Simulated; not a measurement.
# Ti2O: interstitial B, part 2 of 3

What does interstitial B do to the electrons of Ti2O? The defect is relaxed in a supercell and its densities are compared with the perfect crystal's.

DFT PBE, scalar-relativistic, plane waves, PAW. Earlier steps stand in the parts before.

### 4 The neutral defect

input.yaml

```yaml
crystal:
  lattice:
    - [8.7582, 0.0, 0.0]
    - [-4.3791, 7.584824, 0.0]
    - [0.0, 0.0, 9.426]
  atoms:
    - { symbol: Ti, position: [0.2224067158, 0.1112855974, 0.135350277] }
    - { symbol: Ti, position: [0.2223534156, 0.1112516149, 0.6339126566] }
    - { symbol: Ti, position: [0.2224025445, 0.444675478, 0.1346128055] }
    - { symbol: Ti, position: [0.2227445608, 0.4454028307, 0.635667264] }
    - { symbol: Ti, position: [0.2224129049, 0.7778696273, 0.1346097884] }
    - { symbol: Ti, position: [0.2227599355, 0.7775082699, 0.6356457755] }
    - { symbol: Ti, position: [0.5541945821, 0.1082300789, 0.1231877874], spin: 0.2 }
    - { symbol: Ti, position: [0.5548537756, 0.1096041907, 0.6359214585] }
    - { symbol: Ti, position: [0.5541920089, 0.4461067989, 0.1232194675], spin: 0.2 }
    - { symbol: Ti, position: [0.5548517451, 0.4454127404, 0.6359544495] }
    - { symbol: Ti, position: [0.5556095843, 0.77787975, 0.1346176569] }
    - { symbol: Ti, position: [0.5548644064, 0.7775251654, 0.6356607331] }
    - { symbol: Ti, position: [0.8890282694, 0.1112615863, 0.1353578849] }
    - { symbol: Ti, position: [0.889029289, 0.1112481904, 0.6339009467] }
    - { symbol: Ti, position: [0.8920067081, 0.446082794, 0.1232365393], spin: 0.2 }
    - { symbol: Ti, position: [0.8906505117, 0.4454123953, 0.6358952077] }
    - { symbol: Ti, position: [0.8890270008, 0.7779178241, 0.1353490142] }
    - { symbol: Ti, position: [0.8890186026, 0.777915022, 0.6339012199] }
    - { symbol: Ti, position: [0.1111872612, 0.2222778157, 0.3655378674] }
    - { symbol: Ti, position: [0.1108368904, 0.2215613562, 0.864508364] }
    - { symbol: Ti, position: [0.1111862746, 0.5556814509, 0.3648002021] }
    - { symbol: Ti, position: [0.1112460309, 0.5557166477, 0.8662367854] }
    - { symbol: Ti, position: [0.1111768532, 0.8890900801, 0.365525358] }
    - { symbol: Ti, position: [0.1108275913, 0.889442981, 0.8644918527] }
    - { symbol: Ti, position: [0.4415570675, 0.2208838282, 0.3769470217], spin: 0.2 }
    - { symbol: Ti, position: [0.4429387615, 0.2215525504, 0.8642615905] }
    - { symbol: Ti, position: [0.4445521285, 0.5557034806, 0.3647906078] }
    - { symbol: Ti, position: [0.4445560235, 0.5557079567, 0.8662576543] }
    - { symbol: Ti, position: [0.4445570302, 0.8890636483, 0.3648097111] }
    - { symbol: Ti, position: [0.4445538792, 0.8890259687, 0.8662609988] }
    - { symbol: Ti, position: [0.7794102382, 0.2208785788, 0.3769543433], spin: 0.2 }
    - { symbol: Ti, position: [0.7787512989, 0.2215645026, 0.8642257957] }
    - { symbol: Ti, position: [0.7793843547, 0.5586950834, 0.3769098418], spin: 0.2 }
    - { symbol: Ti, position: [0.7787395695, 0.5573417734, 0.8642367865] }
    - { symbol: Ti, position: [0.7779766441, 0.889083664, 0.3655255428] }
    - { symbol: Ti, position: [0.7787130916, 0.8894309823, 0.8644966479] }
    - { symbol: O, position: [0.0001592216, 0.0001574936, 0.0023245157] }
    - { symbol: O, position: [0.0001138425, 0.00013662, 0.5002007178] }
    - { symbol: O, position: [0.0023140195, 0.3314142764, -0.0017977713] }
    - { symbol: O, position: [0.0043807315, 0.3355432933, 0.5019742147] }
    - { symbol: O, position: [0.002326265, 0.6710716378, -0.0018008937] }
    - { symbol: O, position: [0.0043717227, 0.6690211734, 0.5019448997] }
    - { symbol: O, position: [0.3291939434, -0.0020536391, -0.0018071526] }
    - { symbol: O, position: [0.3312410122, -0.0041051302, 0.5019659127] }
    - { symbol: O, position: [0.3292165525, 0.3314214352, -0.0018108479] }
    - { symbol: O, position: [0.3312881067, 0.335569788, 0.5019740139] }
    - { symbol: O, position: [0.3334603969, 0.6668057323, -4.78514e-05] }
    - { symbol: O, position: [0.3334524839, 0.666801475, 0.4978172398] }
    - { symbol: O, position: [0.6688929711, -0.0020365846, -0.0018166286] }
    - { symbol: O, position: [0.6647259867, -0.0041128204, 0.5019643563] }
    - { symbol: O, position: [0.6668167649, 0.3334923828, -0.0148026172] }
    - { symbol: O, position: [0.6667771347, 0.333498083, 0.5149678729] }
    - { symbol: O, position: [0.6688727839, 0.6710743976, -0.0018093386] }
    - { symbol: O, position: [0.6647005009, 0.6689835589, 0.5019603062] }
    - { symbol: B, position: [0.6667512792, 0.3334066356, 0.2500724496], spin: 0.2 }
magnetization:
  spin_polarized: true
basis:
  ecutwfc: 420
  fft_grid_basis: typed
kpoints:
  mp_grid: { grid: [3, 3, 1] }
hamiltonian:
  xc: pbe
  pseudopotentials: { kind: paw }
scf:
  occupations: { method: gaussian, width: 0.05 }
output:
  forces: true
  stress: false
  eigenvalues: true
  bader: true
  write_density: true
  volumetric_format: npy
  populations: true
```

On the command line:

```
$ dft run input.yaml --threads 8 --pin off --max-ram 16384MiB --backend cpu --events-out ev --progress --plain --runs-dir out
```

The program printed:

```text
Warning: RAYON_NUM_THREADS=8 ignored (pool sized by the plan → 8); use --threads N
Engine: dft, aarch64-unknown-linux-gnu
Pseudopotentials: kind: paw
Pseudopotential: Ti, paw, valence charge 12, recommended cutoff 420 eV (normal), Ti.paw
Pseudopotential: O, paw, valence charge 6, recommended cutoff 420 eV (normal), O.paw
Pseudopotential: B, paw, valence charge 3, recommended cutoff 420 eV (normal), B.paw
Functional definition: PBE
  parameter kappa = 0.804
  parameter beta = 0.06672455060314922
  exchange = pbe_x(kappa = kappa, mu = beta*pi^2/3)
  correlation = pbe_c(beta = beta)
Crystal: 55 atoms, lattice volume = 626.164 Å³
Basis set: ecut = 420 eV, 12253 PW (Γ), exchange–correlation on 120×120×128 points (8 copies of the dense FFT grid, shifted against one another)
Bands: 328, of which v1, the nominal top of the filled ones, is band 272 counted from 1 (271 counted from 0)
Symmetry: 1 space group operations
Space group: P1 (ITA 1), of the structure as read, at distance tolerance 8.6e-5 Å
Magnetic group: BNS 1.1 (UNI 1), of the structure as read, at distance tolerance 8.6e-5 Å
k-points: 5 of 9 (time reversal used)
Non-local potential: Ti, projectors of the file, l = 0: 3, l = 1: 2, l = 2: 3, l = 3: 1
Non-local potential: O, projectors of the file, l = 0: 2, l = 1: 2, l = 2: 1
Non-local potential: B, projectors of the file, l = 0: 2, l = 1: 2, l = 2: 1
PAW form: soft (Blöchl's): semilocal exchange-correlation on the pseudo side does not see the compensation charge
PAW one-centre angular grid: Ti, 590 points (default); XC on 64 Gauss nodes
PAW one-centre angular grid: O, 110 points (default); XC on 64 Gauss nodes
PAW one-centre angular grid: B, 110 points (default); XC on 64 Gauss nodes
Initial density: superposition of atomic densities (chi_scale 0.1, normalization cell, long waves kept (reshape's long-wave potential 0.13 eV rms))
Starting moments: Σ|m| = 1.4 μB on 7 of 55 sites
Initial wavefunctions: pseudopotential atomic-orbital guess
Functional: x = pbe(κ = 0.804, μ = 0.2195149727645171), c = pbe(β = 0.06672455060314922)
SCF iter   1: F=—  HF=-100469.959948 eV  |F-HF|=—  |Δ(HF+E_count)|=         —  Δρ=8.67e-2 (↑8.67e-2 ↓8.65e-2)  dr2=3.75e2  dr2_m=1.03e-1  M=0.051 μB ∫|m|=0.244 μB  β_m=0.30  ethr=3.10e-3  ⟨swp⟩=5.0  Hψ=13257  notcnv=0
Mixer restart at iter 1: flushing history
preconditioner: auto → Kerker (q_TF=auto, 2.664 Å⁻¹)  [metal: Δε(μ)=0.055 eV  Ē_g=6.749 eV  σ=0.050 eV  W_gap=0.47  n_scr=210 (ndim 8)  ℏωp=23.7 eV  f_vac=0.000  D(μ)=23.86/eV (n_scr^D=210)]
spin=Collinear: Kerker preconditioning applied to the charge; magnetization (m = ρ↑ − ρ↓) channel mixes plain (no charge-response kernel on spin).
SCF iter   2: F=—  HF=-100432.859975 eV  |F-HF|=—  |Δ(HF+E_count)|=    3.71e1  Δρ=3.46e-2 (↑3.44e-2 ↓3.46e-2)  dr2=1.17e2  dr2_m=5.22e-2  M=0.074 μB ∫|m|=0.203 μB  β_m=0.39  ethr=3.10e-3  ⟨swp⟩=3.2  Hψ=6064  notcnv=0  defer=452
[... 13 lines left out ...]
SCF iter  16: F=—  HF=-100408.881428 eV  |F-HF|=—  |Δ(HF+E_count)|=   2.72e-7  Δρ=8.51e-6 (↑8.51e-6 ↓8.48e-6)  dr2=3.16e-6  dr2_m=5.28e-11  M=0.000 μB ∫|m|=0.000 μB  β_m=0.62  ethr=1.57e-9  ⟨swp⟩=2.0  Hψ=3836  notcnv=0  defer=472
SCF iter  17: F=—  HF=-100408.881427 eV  |F-HF|=—  |Δ(HF+E_count)|=   2.79e-7  Δρ=2.92e-6 (↑2.92e-6 ↓2.88e-6)  dr2=5.47e-7  dr2_m=1.99e-11  M=0.000 μB ∫|m|=0.000 μB  β_m=0.59  ethr=5.83e-10  ⟨swp⟩=2.0  Hψ=4010  notcnv=0  defer=472
SCF iter  18: F=-100408.881427 eV  HF=-100408.881427 eV  |F-HF|=5.05e-8  |Δ(HF+E_count)|=   2.53e-8  Δρ=1.00e-6 (↑1.00e-6 ↓9.92e-7)  dr2=6.53e-8  dr2_m=5.04e-12  M=0.000 μB ∫|m|=0.000 μB  ethr=1.84e-11  ⟨swp⟩=14.9  Hψ=15586  notcnv=0
SCF 1 converged in 18 iterations: F = -100408.881427 eV  dr2 = 6.53e-8
WARN: the starting moments were not kept: the SCF closed with an absolute magnetisation of 1.8e-5 μB, where they sum to 1.4 μB in size (7 sites). That is at most 0.1 of that sum. Measured as dr2_m measures the in/out step, that magnetisation stands 6.1e-12 eV from none, at or under the dr2_threshold of 1.0e-7 eV: it is no larger than a step whose dr2_m would equal this threshold. The system may hold no moment; this SCF shows only that its start led to no more than that. To try another start: raise the starting moments (crystal.atoms[].spin, magnetization.per_species, magnetization.initial_magnetization, or on a non-collinear deck that types none of these the spinor_matrix: blocks that start its atoms; where the total moment is fixed, keep their sum and leave initial_magnetization as it is; typed ones take the place of any that the run laid by itself, positive ones on a crystal's lanthanoids without a Hubbard term where scf.initial_density.shell_occupations: [] is typed) or, if the notice of its spin-set hold's release reads "site moments contracting" or "site moments show no strong build", lengthen the hold (scf.mixing.spin_hold: { on: { confirm: 4 } }). Each may lead to a state that holds a moment. A second SCF, from the converged charge density, with the starting moments and any scf.initial_density.shell_occupations laid on it anew, would have followed, and was not run: the deck does not ask for one (magnetization.retry_lost_moments is false, the default). To let it run, set magnetization.retry_lost_moments: true and run the deck again, where that key's refused combinations let it; where memory then withholds it, that run's warning says so.
SCF converged after 18 iterations
Magnetization: 0.0000 μB (271.5000 up, 271.5000 down)
Absolute magnetization: 0.0000 μB (∫|ρ↑−ρ↓|, with the PAW one-centre terms)
Spin contamination: 0.0000 ħ² per cell (⟨S²⟩ above its minimum at these occupations)
Per-site moments (μB) at R_I (Å): [(6.859451084326842e-7, 0.8666308896878946), (2.1587861386614622e-7, 0.8682060388732248), (-4.723072913456629e-7, 0.8692465184751124), (-2.3273401611243817e-7, 0.8584841238046805), (-4.419690277739422e-7, 0.8692539417720473), (-2.4868838577319926e-7, 0.8585101609809503), (-6.856889096431135e-8, 0.855405723785979), (-6.868263482365824e-8, 0.843733059601403), (-4.253052488509202e-8, 0.8554655492657164), (-4.3618787185658124e-8, 0.8436646927706526), (-4.965310678956144e-7, 0.8692561211207162), (-2.2945824006797986e-7, 0.8584874856733454), (7.763861605162097e-7, 0.8666172946058095), (2.0360650446768398e-7, 0.8680699036032717), (-6.795378213393272e-8, 0.8554983348684686), (-5.2626855698630375e-8, 0.8436228588101623), (7.243356433869631e-7, 0.8666083342402736), (2.2591100818919073e-7, 0.868134387676061), (-4.451445072299175e-7, 0.8692869015704138), (-2.7694376585629355e-7, 0.8584946058014002), (7.427121795613285e-7, 0.8666576311286897), (1.9722091160461507e-7, 0.8681508536741066), (-4.7207012397033314e-7, 0.8692393506656865), (-2.345876724536092e-7, 0.8585091345305417), (-6.998397058375041e-8, 0.8554292743133445), (-3.6562261942497723e-8, 0.8436532015213235), (7.204771565449717e-7, 0.8665077592993125), (2.112623020274656e-7, 0.8680497295620989), (7.748836949409847e-7, 0.86662545530591), (2.3129212433328412e-7, 0.8681092010529717), (-9.623120680014117e-8, 0.8554526575220863), (-3.702070929243485e-8, 0.8436902913969415), (-5.9452058228537695e-8, 0.8555255911712117), (-1.0620547465628007e-7, 0.8436326568464677), (-4.863602527148705e-7, 0.8692482704560632), (-2.3691921296118864e-7, 0.8584408151799335), (-5.868426166000496e-8, 0.8666083342402736), (-1.1774317577832323e-8, 0.8680699036032717), (-1.0503903938119135e-8, 0.8554983348684686), (-1.1276112418942906e-8, 0.8554526575220863), (-8.447943020838796e-9, 0.8555385647387169), (-1.2282779438280067e-8, 0.8555292589511279), (-1.4320334189468607e-8, 0.855476432821658), (-1.0245925244311187e-8, 0.8554980105905556), (-1.2238221838466208e-8, 0.8554891168673214), (-1.0169407335504568e-8, 0.8554292743133445), (-1.3170865139427904e-8, 0.8680497295620989), (-5.889015105210677e-8, 0.8665077592993125), (-1.2112651697032416e-8, 0.855405723785979), (-8.936689270877829e-9, 0.8554850179036896), (1.9176386390146694e-8, 0.8436326568464677), (1.8418412588460578e-8, 0.8436228588101623), (-7.776619383789136e-9, 0.8554655492657164), (-7.425025672182971e-9, 0.8555255911712117), (2.147124954467968e-7, 0.8600855298408572)]
Free energy (F): -100408.881427 eV
Harris-Foulkes:  -100408.881427 eV  (|F-HF|=5.05e-8)
Internal energy: -100408.862553 eV  (E = F + TS)
E sigma→0 (E₀):  -100408.871990 eV
Entropy (-TS):   -0.018874 eV (-0.343 meV/atom)
Fermi energy:    16.198555 eV
--- Per-component energies (eV) ---
  E_band       = -4178.018927
  E_kinetic    = 13159.958464
  E_local      = -30495.652384  (includes V_loc(G=0)·N_el)
  E_nonlocal   = 1151.773007
  E_hartree    = 12508.694786
  E_xc         = -4929.264460
  E_vxc        = -6206.897251  (∫ρ·V_xc dr)
  E_paw        = -40646.096431  (= ΣΔE_a)
  E_vpaw       = -6804.634857  (= ΣTr[D̂ρ^β])
  E_aug_tail   = 0.047543  (compensation charges beyond the density's cutoff)
  E_ewald      = -51158.323079
  E_smearing   = -0.018874  (= −TS)
  E_closure    = 0.000000  (closes the sum)
  Σ components = -100408.881427   (vs F -100408.881427, Δ=0.00e0)
--- Forces (eV/Å), atoms counted from 1 ---
  atom   1  Ti    -0.00323164    -0.00256882    -0.00324895
  atom   2  Ti    -0.00468226    -0.00135372     0.00218959
  atom   3  Ti    -0.00103313     0.00145395    -0.00112283
  atom   4  Ti     0.00078745    -0.00500617    -0.00629227
  atom   5  Ti    -0.00034429    -0.00030276    -0.00027134
  atom   6  Ti    -0.00525280     0.00269913    -0.00488533
  atom   7  Ti    -0.00149840     0.00927664    -0.00555977
  atom   8  Ti    -0.00012122     0.01323809    -0.00478908
  atom   9  Ti     0.00897513    -0.00530389    -0.00650133
  atom  10  Ti     0.01104012    -0.00563771    -0.00640462
  atom  11  Ti    -0.00173133    -0.00032753    -0.00199328
  atom  12  Ti     0.00493121     0.00146182    -0.00583538
  atom  13  Ti     0.00166768    -0.00082892    -0.00402653
  atom  14  Ti     0.00258805    -0.00195926     0.00297121
  atom  15  Ti    -0.00669230    -0.00325943    -0.00843686
  atom  16  Ti    -0.01029336    -0.00574116    -0.00249157
  atom  17  Ti    -0.00023919     0.00196402    -0.00379919
  atom  18  Ti    -0.00125877     0.00465997     0.00272014
  atom  19  Ti    -0.00002173    -0.00089204     0.00221004
  atom  20  Ti     0.00022576     0.00437398     0.00435764
  atom  21  Ti     0.00345586     0.00204198     0.00391546
  atom  22  Ti     0.00296427     0.00104653    -0.00122414
  atom  23  Ti    -0.00046216     0.00018105     0.00200417
  atom  24  Ti     0.00454867    -0.00225558     0.00512236
  atom  25  Ti     0.00832078     0.00309789     0.00717484
  atom  26  Ti     0.01028515     0.00561001     0.00264938
  atom  27  Ti    -0.00042101     0.00088156     0.00444725
  atom  28  Ti    -0.00173722     0.00206527    -0.00270264
  atom  29  Ti     0.00164260    -0.00249025     0.00290201
  atom  30  Ti     0.00138353    -0.00257062    -0.00345554
  atom  31  Ti    -0.00764679     0.00279717     0.00690582
  atom  32  Ti    -0.01152034     0.00466620     0.00448277
  atom  33  Ti    -0.00003327    -0.00911776     0.00750363
  atom  34  Ti    -0.00093808    -0.01122795     0.00435802
  atom  35  Ti     0.00137136    -0.00015623     0.00342761
  atom  36  Ti    -0.00363306    -0.00142077     0.00479472
  atom  37  O     -0.00142604    -0.00040109    -0.00421304
  atom  38  O      0.00082507     0.00043913    -0.00571865
  atom  39  O     -0.00139722    -0.00390275    -0.00080343
  atom  40  O     -0.00070222     0.00430481    -0.00128776
  atom  41  O     -0.00435002     0.00034424    -0.00037499
  atom  42  O      0.00340925    -0.00423158     0.00044049
  atom  43  O     -0.00243291     0.00348585    -0.00016153
  atom  44  O      0.00632163    -0.00103128    -0.00011211
  atom  45  O      0.00126184    -0.00406901     0.00072857
  atom  46  O      0.00020661     0.00356360    -0.00032683
  atom  47  O     -0.00053360     0.00020365     0.00560519
  atom  48  O     -0.00095311     0.00107913     0.00530265
  atom  49  O      0.00218871     0.00325007     0.00011543
  atom  50  O     -0.00504342    -0.00064949    -0.00012476
  atom  51  O      0.00012908    -0.00039199     0.04215552
  atom  52  O      0.00005442    -0.00107199    -0.04268422
  atom  53  O      0.00427532     0.00034702     0.00024883
  atom  54  O     -0.00203954    -0.00281767    -0.00036633
  atom  55  B     -0.00119029     0.00245495     0.00048166
  max |Σ_I F_I| component: 1.15e-6 eV/Å
--- Band table (eV; the first three rows and the last of 10) ---
[... 4 lines left out ...]
--- Löwdin populations: 55 sites ---
  site symbol       q [e]    m [muB]
     0     Ti     11.5102     0.0000
     1     Ti     11.5389     0.0000
     2     Ti     11.5333    -0.0000
     3     Ti     11.5278    -0.0000
     4     Ti     11.5332    -0.0000
     5     Ti     11.5279    -0.0000
     6     Ti     11.4480    -0.0000
     7     Ti     11.5371    -0.0000
     8     Ti     11.4480    -0.0000
     9     Ti     11.5370    -0.0000
    10     Ti     11.5333    -0.0000
    11     Ti     11.5278    -0.0000
    12     Ti     11.5102     0.0000
    13     Ti     11.5389     0.0000
    14     Ti     11.4479    -0.0000
    15     Ti     11.5371    -0.0000
    16     Ti     11.5102     0.0000
    17     Ti     11.5389     0.0000
    18     Ti     11.5333    -0.0000
    19     Ti     11.5278    -0.0000
    20     Ti     11.5103     0.0000
    21     Ti     11.5389     0.0000
    22     Ti     11.5332    -0.0000
    23     Ti     11.5278    -0.0000
    24     Ti     11.4479    -0.0000
    25     Ti     11.5371    -0.0000
    26     Ti     11.5101     0.0000
    27     Ti     11.5389     0.0000
    28     Ti     11.5102     0.0000
    29     Ti     11.5389     0.0000
    30     Ti     11.4480    -0.0000
    31     Ti     11.5371    -0.0000
    32     Ti     11.4479    -0.0000
    33     Ti     11.5371    -0.0000
    34     Ti     11.5332    -0.0000
    35     Ti     11.5278    -0.0000
    36      O      6.6871    -0.0000
    37      O      6.6932    -0.0000
    38      O      6.6798    -0.0000
    39      O      6.6797    -0.0000
    40      O      6.6798    -0.0000
    41      O      6.6798    -0.0000
    42      O      6.6797    -0.0000
    43      O      6.6798    -0.0000
    44      O      6.6797    -0.0000
    45      O      6.6798    -0.0000
    46      O      6.6931    -0.0000
    47      O      6.6870    -0.0000
    48      O      6.6797    -0.0000
    49      O      6.6798    -0.0000
    50      O      6.6404     0.0000
    51      O      6.6404     0.0000
    52      O      6.6798    -0.0000
    53      O      6.6799    -0.0000
    54      B      3.9596     0.0000
  spilling = 0.007865 (of n_electrons = 543.000000)
--- Bader charges: 55 sites ---
  site symbol  charge [e]  shift [e]    m [muB]
     0     Ti      0.6817     0.0001     0.0000
     1     Ti      0.7018     0.0001     0.0000
     2     Ti      0.6900     0.0001     0.0000
     3     Ti      0.7118     0.0000     0.0000
     4     Ti      0.6901     0.0001     0.0000
     5     Ti      0.7119     0.0000     0.0000
     6     Ti      1.1109     0.0003     0.0000
     7     Ti      0.7156     0.0000     0.0000
     8     Ti      1.1107     0.0003     0.0000
     9     Ti      0.7155     0.0000     0.0000
    10     Ti      0.6898     0.0001     0.0000
    11     Ti      0.7119     0.0000     0.0000
    12     Ti      0.6816     0.0001     0.0000
    13     Ti      0.7018     0.0001     0.0000
    14     Ti      1.1107     0.0003     0.0000
    15     Ti      0.7159     0.0000     0.0000
    16     Ti      0.6816     0.0001     0.0000
    17     Ti      0.7018     0.0001     0.0000
    18     Ti      0.6899     0.0001     0.0000
    19     Ti      0.7120     0.0000     0.0000
    20     Ti      0.6816     0.0001     0.0000
    21     Ti      0.7015     0.0001     0.0000
    22     Ti      0.6900     0.0001     0.0000
    23     Ti      0.7119     0.0000     0.0000
    24     Ti      1.1109     0.0003     0.0000
    25     Ti      0.7158     0.0000     0.0000
    26     Ti      0.6816     0.0001     0.0000
    27     Ti      0.7018     0.0001     0.0000
    28     Ti      0.6818     0.0001     0.0000
    29     Ti      0.7018     0.0001     0.0000
    30     Ti      1.1108     0.0003     0.0000
    31     Ti      0.7156     0.0000     0.0000
    32     Ti      1.1107     0.0003     0.0000
    33     Ti      0.7157     0.0000     0.0000
    34     Ti      0.6898     0.0001     0.0000
    35     Ti      0.7120     0.0000     0.0000
    36      O     -1.4021     0.0002     0.0000
    37      O     -1.4137     0.0002     0.0000
    38      O     -1.4214     0.0001     0.0000
    39      O     -1.4214     0.0001     0.0000
    40      O     -1.4214     0.0001     0.0000
    41      O     -1.4214     0.0001     0.0000
    42      O     -1.4214     0.0001     0.0000
    43      O     -1.4214     0.0001     0.0000
    44      O     -1.4215     0.0001     0.0000
    45      O     -1.4214     0.0001     0.0000
    46      O     -1.4137     0.0002     0.0000
    47      O     -1.4021     0.0002     0.0000
    48      O     -1.4214     0.0001     0.0000
    49      O     -1.4215     0.0001     0.0000
    50      O     -1.3946     0.0001     0.0000
    51      O     -1.3946     0.0001     0.0000
    52      O     -1.4214     0.0001     0.0000
    53      O     -1.4213     0.0001     0.0000
    54      B     -2.1927     0.0020     0.0000
  estimated error of the sums over rays = 9.5e-4 e
```

Wall time 4.4 min (8 threads of Arm Neoverse V1, shared host); peak memory 7.6 GiB.

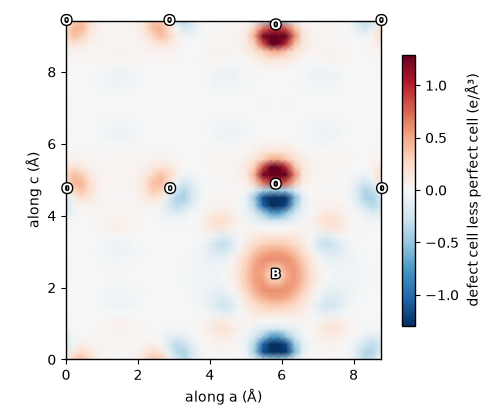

Density of the defect cell less that of the perfect one in a lattice plane of the grid's cell (edges 8.76 and 9.43 Å, at 0.331 of the third edge), which holds O and B; moved atoms show as pairs of gain and loss.

[end of part 2 of 3]
